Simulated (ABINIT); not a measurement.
**Beyond one shot: PtSe2 (P-3m1)**

Aim: iterate the self-energy on PtSe2 (P-3m1) and follow the gap from cycle to cycle.

Calculated with ABINIT 10.8.3; PBE and many-body steps on it, plane waves.

## (1) Starting point

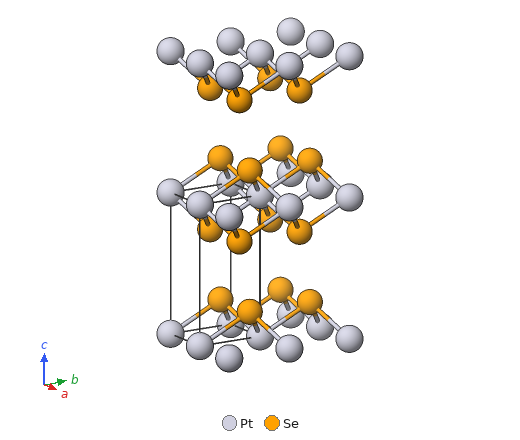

The cell as given, slightly off an axis (platinum light grey, selenium orange). 2×2×2 cells are drawn. Bonds to atoms that aren't drawn are left out. Some periodic images of atoms are drawn too.

The cell and positions are those that the Materials Project relaxed with its own functionals (PBE, PBE+U or r2SCAN), kept fixed. Spin-orbit coupling is left out unless a step names it.

## (2) Empty states on the mesh, 3×3×2 mesh, 235 bands

This step: ABINIT 10.8.3; DFT, PBE, plane waves, norm-conserving pseudopotentials.

The sums over transitions need many empty states on a uniform mesh; this step solves for them.

File run.abi:

```
acell 3*1.0 Angstrom
rprim 
  3.717306547987 0.000000000003 0.000000000000
  -1.858653273996 3.219281904210 0.000000000000
  0.000000000000 0.000000000000 5.820074020000
ntypat 2
znucl 78 34
natom 3
typat 1 2 2
xred 
  0.000000000000 0.000000000000 0.000000000000
  0.666666666667 0.333333333333 0.774611840000
  0.333333333333 0.666666666667 0.225388160000
pp_dirpath "pseudos"
pseudos "Pt.upf, Se.upf"
ecut 48
ngkpt 3 3 2
nshiftk 1
shiftk 0 0 0
kptopt 1
chksymbreak 0
iscf -2
irdden 1
istwfk *1
nband 235
nbdbuf 20
tolwfr 1e-09
nstep 60
prtvol 0
indata_prefix "in"
outdata_prefix "out"
tmpdata_prefix "tmp"
```

Launch:

```sh
$ OMP_NUM_THREADS=1 mpirun -n 6 abinit run.abi > log
```

Numbers of over 12 decimals in the logs are rounded to 6 here.

What it wrote:

```text
.Version 10.8.3 of ABINIT. v10.8.2 released Aug 2026.

 Symmetries : space group P-3 m 1 (#164); Bravais hP (primitive hexag.)
[... echo of the input left out ...]
== DATASET  1 ==================================================================
-   mpi_nproc: 6, omp_nthreads: 1 (-1 if OMP is not activated)

--- !DatasetInfo
iteration_state: {dtset: 1, }
dimensions: {natom: 3, nkpt: 6, mband: 235, nsppol: 1, nspinor: 1, nspden: 1, mpw: 7482, }
cutoff_energies: {ecut:  48.0, pawecutdg:  -1.0, }
[...]
3.98023    3.99205    4.03119    4.03292    4.03754    4.06011    4.06011    4.13337
   4.13338    4.14780    4.14894    4.15547    4.16027    4.20656    4.20684    4.21764
   4.23076    4.24711    4.25027
 prteigrs : prtvol=0 or 1, do not print more k-points.

== END DATASET(S) ==============================================================
================================================================================

 -outvars: echo values of variables after computation  --------
            nband         235
             nkpt           6
          spgroup         164
 [... the other variables as echoed above ...]

 Calculation completed.
```

The job ended after 76 s (6 MPI ranks of AMD EPYC 9R45, shared host; peak memory 0.79 GiB; 7.6 min of CPU time).

This step gave:

- gap: 0.7429 eV
- k of the valence top: 0, 0, 0
- k of the conduction bottom: 0.3333, 0.3333, 0
- least direct gap: 2.107 eV
- k points computed: 6
- lowest point of the top converged band, above the valence top: 100.2688 eV

On this mesh the gap is 0.743 eV.

The density comes from a self-consistent run that is not shown.

## (3) Screening, 3×3×2 mesh, 215 bands, screening to 163.3 eV

The RPA dielectric matrix is built and inverted for each q.

This step: RPA screening on PBE, plane waves, norm-conserving pseudopotentials.

run.abi: that of step 2 with these lines changed.

```diff
@@ -21,10 +21,11 @@
 chksymbreak 0
-iscf -2
-irdden 1
 istwfk *1
-nband 235
-nbdbuf 20
-tolwfr 1e-09
-nstep 60
-prtvol 0
+occopt 1
+irdwfk 1
+optdriver 3
+nband 215
+ecuteps 6
+inclvkb 2
+awtr 1
+symchi 1
 indata_prefix "in"
```

Launch:

```sh
$ OMP_NUM_THREADS=1 mpirun -n 8 abinit run.abi > log
```

What it wrote:

```text
.Version 10.8.3 of ABINIT. v10.8.2 released Aug 2026.

 Symmetries : space group P-3 m 1 (#164); Bravais hP (primitive hexag.)
[... echo of the input left out ...]
== DATASET  1 ==================================================================
-   mpi_nproc: 8, omp_nthreads: 1 (-1 if OMP is not activated)

--- !DatasetInfo
iteration_state: {dtset: 1, }
dimensions: {natom: 3, nkpt: 6, mband: 215, nsppol: 1, nspinor: 1, nspden: 1, mpw: 7482, }
cutoff_energies: {ecut:  48.0, pawecutdg:  -1.0, }
electrons: {nelect:   6.60000000E+01, charge:   0.00000000E+00, occopt:   1.00000000E+00, tsmear:   1.00000000E-02, }

 SCREENING: Calculation of the susceptibility and dielectric matrices

 Based on a program developped by R.W. Godby, V. Olevano, G. Onida, and L. Reining.
 Incorporated in ABINIT by V. Olevano, G.-M. Rignanese, and M. Torrent.
.Using double precision arithmetic ; gwpc =  8

[... cell and pseudopotentials left out ...]
--------------------------------------------------------------------------------

 ==== K-mesh for the wavefunctions ====
 Number of points in the irreducible wedge :     6
[... list of points left out ...]
 Together with 12 symmetry operations and time-reversal symmetry
 yields    18 points in the full Brillouin Zone.

 ==== Q-mesh for the screening function ====
 Number of points in the irreducible wedge :     6
[... list of points left out ...]
 Together with 12 symmetry operations and time-reversal symmetry
 yields    18 points in the full Brillouin Zone.

 setmesh: FFT mesh size selected  =    25x   25x   48
          total number of points  =        30000

 vcoul_init : cutoff-mode = AUXILIARY_FUNCTION
 q-points for optical limit:   1
     1)      0.000010    0.000020    0.000030

- screening: taking advantage of time-reversal symmetry
- Maximum band index for partially occupied states nbvw = 33
- Remaining bands to be divided among processors   nbcw = 182
- Number of bands treated by each node ~22

 Number of electrons calculated from density =   66.0000; Expected =   66.0000
 average of density, n =  0.140421
 r_s =    1.1935
 omega_plasma =   36.1469 [eV]

 calculating chi0 at frequencies [eV] :
  1    0.000000E+00    0.000000E+00
  2    0.000000E+00    3.614692E+01

--------------------------------------------------------------------------------
  q-point number  1        q = ( 0.000000, 0.000000, 0.000000) [r.l.u.]
--------------------------------------------------------------------------------
[... chi0 elements left out ...]
 For q-point:  0.000010 0.000020 0.000030
  dielectric constant =  10.8902
  dielectric constant without local fields =  13.5455

  Average fulfillment of the sum rule on Im[epsilon] for q-point    1 :     53.97  [%]
[... wings left out ...]
  q-point number  2        q = ( 0.333333, 0.000000, 0.000000) [r.l.u.]
--------------------------------------------------------------------------------
[... chi0 elements left out ...]
  Average fulfillment of the sum rule on Im[epsilon] for q-point    2 :     56.90  [%]

 [... 4 further q-points ...]
```

Wall time 26 s (8 MPI ranks); peak memory 2.4 GiB; 3.4 min of CPU time.

This step gave:

```
ε∞ with local fields, on this mesh, along the program's q direction : 10.89
the same without local fields                                       : 13.55
plasma frequency                                                    : 36.15 eV
plane waves in the screening matrix                                 : 313
```

Local fields lower ε∞ by 20 %. On a Γ-centred mesh this coarse the value itself is usually too large, while a short band sum pulls it down.

## (4) G0W0

The self-energy is evaluated for the states that the input lists, and the levels follow from it, in one-shot runs by the linearised quasiparticle equation.

This step: G0W0 on PBE, plane waves, norm-conserving pseudopotentials.

run.abi: that of step 3 with these lines changed.

```diff
@@ -24,8 +24,19 @@
 irdwfk 1
-optdriver 3
+optdriver 4
 nband 215
+gwcalctyp 0
+ecutsigx 48
+symsigma 1
+nkptgw 3
+kptgw 
+  0.0000000000 0.0000000000 0.0000000000
+  0.3333333333 0.3333333333 0.0000000000
+  0.3333333333 0.0000000000 0.5000000000
+bdgw 
+  31 35
+  32 35
+  32 35
 ecuteps 6
-inclvkb 2
-awtr 1
-symchi 1
+irdscr 1
+ppmodel 1
 indata_prefix "in"
```

What it wrote:

```text
.Version 10.8.3 of ABINIT. v10.8.2 released Aug 2026.

 Symmetries : space group P-3 m 1 (#164); Bravais hP (primitive hexag.)
[... echo of the input left out ...]
== DATASET  1 ==================================================================
-   mpi_nproc: 8, omp_nthreads: 1 (-1 if OMP is not activated)

--- !DatasetInfo
iteration_state: {dtset: 1, }
dimensions: {natom: 3, nkpt: 6, mband: 215, nsppol: 1, nspinor: 1, nspden: 1, mpw: 7482, }
cutoff_energies: {ecut:  48.0, pawecutdg:  -1.0, }
electrons: {nelect:   6.60000000E+01, charge:   0.00000000E+00, occopt:   1.00000000E+00, tsmear:   1.00000000E-02, }

 SIGMA: Calculation of the GW corrections

 Based on a program developped by R.W. Godby, V. Olevano, G. Onida, and L. Reining.
 Incorporated in ABINIT by V. Olevano, G.-M. Rignanese, and M. Torrent.
.Using double precision arithmetic ; gwpc =  8

[... cell and pseudopotentials left out ...]
--------------------------------------------------------------------------------

 ==== K-mesh for the wavefunctions ====
 Number of points in the irreducible wedge :     6
[... list of points left out ...]
 Together with 12 symmetry operations and time-reversal symmetry
 yields    18 points in the full Brillouin Zone.

 ==== Q-mesh for screening function ====
 Number of points in the irreducible wedge :     6
[... list of points left out ...]
 Together with 12 symmetry operations and time-reversal symmetry
 yields    18 points in the full Brillouin Zone.

 vcoul_init : cutoff-mode = AUXILIARY_FUNCTION
 q-points for optical limit:   1
     1)      0.000010    0.000020    0.000030
 setmesh: FFT mesh size selected  =    40x   40x   72
          total number of points  =       115200

 Number of electrons calculated from density =   66.0000; Expected =   66.0000
 average of density, n =  0.140421
 r_s =    1.1935
 omega_plasma =   36.1469 [eV]

 === KS Band Gaps ===
  >>>> For spin  1
   Minimum direct gap =   2.1068 [eV], located at k-point      :   0.3333  0.0000  0.5000
   Fundamental gap    =   0.7429 [eV], Top of valence bands at :   0.0000  0.0000  0.0000
                                       Bottom of conduction at :   0.3333  0.3333  0.0000
 SIGMA fundamental parameters:
 PLASMON POLE MODEL  1
 number of plane-waves for SigmaX                 7415
 number of plane-waves for SigmaC and W            313
 number of plane-waves for wavefunctions          7415
 number of bands                                   215
 number of independent spin polarizations            1
 number of spinorial components                      1
 number of k-points in IBZ                           6
 number of q-points in IBZ                           6
 number of symmetry operations                      12
 number of k-points in BZ                           18
 number of q-points in BZ                           18
 number of frequencies for dSigma/dE                 9
 frequency step for dSigma/dE [eV]                0.25
 number of omega for Sigma on real axis              0
 max omega for Sigma on real axis  [eV]           0.00
 zcut for avoiding poles [eV]                     0.10

 EPSILON^-1 parameters (SCR file):
 dimension of the eps^-1 matrix on file            313
 dimension of the eps^-1 matrix used               313
 number of plane-waves for wavefunctions          7415
 number of bands                                   215
 number of q-points in IBZ                           6
 number of frequencies                               2
 number of real frequencies                          1
 number of imag frequencies                          1

 matrix elements of self-energy operator (all in [eV])

 Perturbative Calculation

--- !SelfEnergy_ee
iteration_state: {dtset: 1, }
kpoint     : [   0.000,    0.000,    0.000, ]
spin       : 1
KS_gap     :    2.266
QP_gap     :    3.173
Delta_QP_KS:    0.907
data: !SigmaeeData |
     Band     E0 <VxcDFT>   SigX SigC(E0)      Z dSigC/dE  Sig(E)    E-E0       E
       31   6.421 -15.102 -16.685   1.134   0.801  -0.249 -15.461  -0.359   6.062
       32   6.421 -15.102 -16.685   1.134   0.801  -0.249 -15.461  -0.359   6.062
       33   6.958 -14.762 -15.735   0.617   0.800  -0.251 -15.046  -0.284   6.674
       34   9.224 -17.563 -13.929  -2.854   0.798  -0.254 -16.940   0.623   9.847
       35   9.224 -17.563 -13.929  -2.854   0.798  -0.254 -16.940   0.623   9.847

--- !SelfEnergy_ee
iteration_state: {dtset: 1, }
kpoint     : [   0.333,    0.333,    0.000, ]
spin       : 1
KS_gap     :    2.129
QP_gap     :    2.771
Delta_QP_KS:    0.641
data: !SigmaeeData |
     Band     E0 <VxcDFT>   SigX SigC(E0)      Z dSigC/dE  Sig(E)    E-E0       E
       32   5.572 -18.084 -21.248   3.003   0.792  -0.263 -18.211  -0.128   5.444
[...]
--- !SelfEnergy_ee
iteration_state: {dtset: 1, }
kpoint     : [   0.333,    0.000,    0.500, ]
spin       : 1
KS_gap     :    2.107
QP_gap     :    2.892
Delta_QP_KS:    0.786
data: !SigmaeeData |
     Band     E0 <VxcDFT>   SigX SigC(E0)      Z dSigC/dE  Sig(E)    E-E0       E
[...]
33   6.004 -15.784 -17.923   1.801   0.797  -0.255 -16.053  -0.269   5.735
       34   8.111 -17.172 -13.687  -2.841   0.801  -0.248 -16.656   0.516   8.627
       35   8.791 -17.047 -13.315  -3.004   0.798  -0.253 -16.466   0.581   9.372

== END DATASET(S) ==============================================================
================================================================================

 -outvars: echo values of variables after computation  --------
           etotal      0.0000000000E+00
            nband         215
             nkpt           6
          spgroup         164
 [... the other variables as echoed above ...]

 Calculation completed.
```

Elapsed: 13 s, on 8 MPI ranks; peak memory 1.9 GiB; 1.7 min of CPU time.

Numbers from this step:

- G0W0 gap on the points computed: 1.54 eV
- starting gap on the mesh: 0.7429 eV
- k of the valence top: 0, 0, 0
- k of the conduction bottom: 0.3333, 0.3333, 0
- Z at the valence top: 0.8
- Z at the conduction bottom: 0.802
- least direct G0W0 gap on the computed points: 2.770 eV

The gap on the mesh goes from 0.74 eV to 1.54 eV, a correction of +0.80 eV.

## (5) evGW0, cycle 1

This step: evGW0 on PBE, plane waves, norm-conserving pseudopotentials.

run.abi: that of step 4 with these lines changed.

```diff
@@ -26,14 +26,20 @@
 nband 215
-gwcalctyp 0
+gwcalctyp 10
 ecutsigx 48
 symsigma 1
-nkptgw 3
+nkptgw 6
 kptgw 
   0.0000000000 0.0000000000 0.0000000000
+  0.3333333333 0.0000000000 0.0000000000
   0.3333333333 0.3333333333 0.0000000000
+  0.0000000000 0.0000000000 0.5000000000
   0.3333333333 0.0000000000 0.5000000000
+  0.3333333333 0.3333333333 0.5000000000
 bdgw 
-  31 35
-  32 35
-  32 35
+  25 39
+  25 39
+  25 39
+  25 39
+  25 39
+  25 39
 ecuteps 6
```

What it wrote:

```text
.Version 10.8.3 of ABINIT. v10.8.2 released Aug 2026.

 Symmetries : space group P-3 m 1 (#164); Bravais hP (primitive hexag.)
[... echo of the input left out ...]
== DATASET  1 ==================================================================
-   mpi_nproc: 8, omp_nthreads: 1 (-1 if OMP is not activated)

--- !DatasetInfo
iteration_state: {dtset: 1, }
dimensions: {natom: 3, nkpt: 6, mband: 215, nsppol: 1, nspinor: 1, nspden: 1, mpw: 7482, }
cutoff_energies: {ecut:  48.0, pawecutdg:  -1.0, }
electrons: {nelect:   6.60000000E+01, charge:   0.00000000E+00, occopt:   1.00000000E+00, tsmear:   1.00000000E-02, }

 SIGMA: Calculation of the GW corrections

 Based on a program developped by R.W. Godby, V. Olevano, G. Onida, and L. Reining.
 Incorporated in ABINIT by V. Olevano, G.-M. Rignanese, and M. Torrent.
.Using double precision arithmetic ; gwpc =  8

[... cell and pseudopotentials left out ...]
--------------------------------------------------------------------------------

 ==== K-mesh for the wavefunctions ====
 Number of points in the irreducible wedge :     6
[... list of points left out ...]
 Together with 12 symmetry operations and time-reversal symmetry
 yields    18 points in the full Brillouin Zone.

 ==== Q-mesh for screening function ====
 Number of points in the irreducible wedge :     6
[... list of points left out ...]
 Together with 12 symmetry operations and time-reversal symmetry
 yields    18 points in the full Brillouin Zone.

 vcoul_init : cutoff-mode = AUXILIARY_FUNCTION
 q-points for optical limit:   1
     1)      0.000010    0.000020    0.000030
 setmesh: FFT mesh size selected  =    40x   40x   72
          total number of points  =       115200

 Number of electrons calculated from density =   66.0000; Expected =   66.0000
[...]
KS_gap     :    2.107
QP_gap     :    2.892
Delta_QP_KS:    0.786
data: !SigmaeeData |
     Band     E_DFT   <VxcDFT>   E(N-1)  <Hhartree>   SigX  SigC[E(N-1)]    Z     dSigC/dE  Sig[E(N)]  DeltaE  E(N)_pert E(N)_diago
[...]
--- !SelfEnergy_ee
iteration_state: {dtset: 1, }
kpoint     : [   0.333,    0.333,    0.500, ]
spin       : 1
KS_gap     :    3.537
QP_gap     :    4.249
Delta_QP_KS:    0.712
data: !SigmaeeData |
     Band     E_DFT   <VxcDFT>   E(N-1)  <Hhartree>   SigX  SigC[E(N-1)]    Z     dSigC/dE  Sig[E(N)]  DeltaE  E(N)_pert E(N)_diago
[...]
38    14.065   -10.474    14.065    24.539    -5.650    -4.781     0.824    -0.214   -10.439     0.035    14.100    14.187
       39    14.774    -8.795    14.774    23.569    -4.237    -4.688     0.834    -0.199    -8.904    -0.109    14.665    14.644

 New Fermi energy :        2.745776E-01 Ha ,    7.471638E+00 eV

 === QP Band Gaps ===
  >>>> For spin  1
   Minimum direct gap =   2.9307 [eV], located at k-point      :   0.3333  0.3333  0.0000
   Fundamental gap    =   1.7386 [eV], Top of valence bands at :   0.0000  0.0000  0.0000
                                       Bottom of conduction at :   0.3333  0.3333  0.0000

 writing QP data on file : out_QPS

 Convergence of QP corrections
 >>>>> For spin  1 <<<<<
.  kptgw no:  1; Maximum DeltaE = ( -15.480   0.002) for band index: 10
.  kptgw no:  2; Maximum DeltaE = (  -0.152  -0.003) for band index: 11
.  kptgw no:  3; Maximum DeltaE = (  -0.359  -0.000) for band index:  1
.  kptgw no:  4; Maximum DeltaE = (  -0.543   0.002) for band index: 10
.  kptgw no:  5; Maximum DeltaE = (  -0.156   0.022) for band index: 11
.  kptgw no:  6; Maximum DeltaE = (  -0.093   0.001) for band index: 12

== END DATASET(S) ==============================================================
================================================================================

 -outvars: echo values of variables after computation  --------
           etotal      0.0000000000E+00
            nband         215
             nkpt           6
          spgroup         164
 [... the other variables as echoed above ...]

 Calculation completed.
```

Wall time 72 s (8 MPI ranks); peak memory 3.2 GiB; 9.6 min of CPU time.

Numbers from this step:

```yaml
quasiparticle_gap_on_the_mesh: 1.739 eV
gap_of_the_density_functional_on_the_mesh: 0.7429 eV
k_of_the_valence_top: 0, 0, 0
k_of_the_conduction_bottom: 0.3333, 0.3333, 0
z_at_the_valence_top: 0.8
z_at_the_conduction_bottom: 0.802
least_direct_quasiparticle_gap_on_the_computed_points: 2.931 eV
```

Against G0W0 in ABINIT (3×3×2 mesh, 215 bands, screening to 163.3 eV, Godby-Needs plasmon pole), the gap moves by +0.199 eV. This first cycle still uses the starting levels; it takes the full correction, at all points of the mesh, and its linearised value is 1.540 eV.

## (6) evGW0, cycle 2

The corrected levels of the last cycle go back in.

run.abi: that of step 5 with these lines changed.

```diff
@@ -47,2 +47,3 @@
 ppmodel 1
+irdqps 1
 indata_prefix "in"
```

What it wrote:

```text
.Version 10.8.3 of ABINIT. v10.8.2 released Aug 2026.

 Symmetries : space group P-3 m 1 (#164); Bravais hP (primitive hexag.)
[... echo of the input left out ...]
== DATASET  1 ==================================================================
-   mpi_nproc: 8, omp_nthreads: 1 (-1 if OMP is not activated)

--- !DatasetInfo
iteration_state: {dtset: 1, }
dimensions: {natom: 3, nkpt: 6, mband: 215, nsppol: 1, nspinor: 1, nspden: 1, mpw: 7482, }
cutoff_energies: {ecut:  48.0, pawecutdg:  -1.0, }
[...]
.  kptgw no:  4; Maximum DeltaE = (   0.134  -0.017) for band index: 10
.  kptgw no:  5; Maximum DeltaE = (   0.051   0.008) for band index: 11
.  kptgw no:  6; Maximum DeltaE = (  -0.001   0.000) for band index: 14

== END DATASET(S) ==============================================================
================================================================================

 -outvars: echo values of variables after computation  --------
           etotal      0.0000000000E+00
            nband         215
             nkpt           6
          spgroup         164
 [... the other variables as echoed above ...]

 Calculation completed.
```

Elapsed: 72 s, on 8 MPI ranks; peak memory 3.2 GiB.

This step gave:

* quasiparticle gap on the mesh: 1.590 eV
* gap of the density functional on the mesh: 0.7429 eV
* k of the valence top: 0, 0, 0
* k of the conduction bottom: 0.3333, 0.3333, 0
* least direct quasiparticle gap on the computed points: 2.835 eV

Against the cycle before, the gap moves by −0.149 eV.

(Continued in part 2 of 3.)

[Paths, hosts, dates, memory and timing lines, banners, echoed tables and standing remarks are left out of the program output.]

[Logs are printed without paths, hosts, clocks, repeated set-up lines and the standing remarks that a program may print on its own settings, such as how far it seeks lower states.]

[Runs of the session that timed out or met a known fault of the program may be left out.]

[Hosts, paths, dates, database ids (printed as entryN), source tags and the programs' standing remarks are cut or masked in the printed files.]

[G0W0 gaps are taken among the corrected bands and points alone; a level outside them can change the order at an edge.]

[Where the unnamed code stands beside ABINIT at settings called matched, ABINIT's density can come from a denser mesh and the files from another edition; pairs whose starting gaps differed by over 0.03 eV were left out, so agreement reads better than it is.]
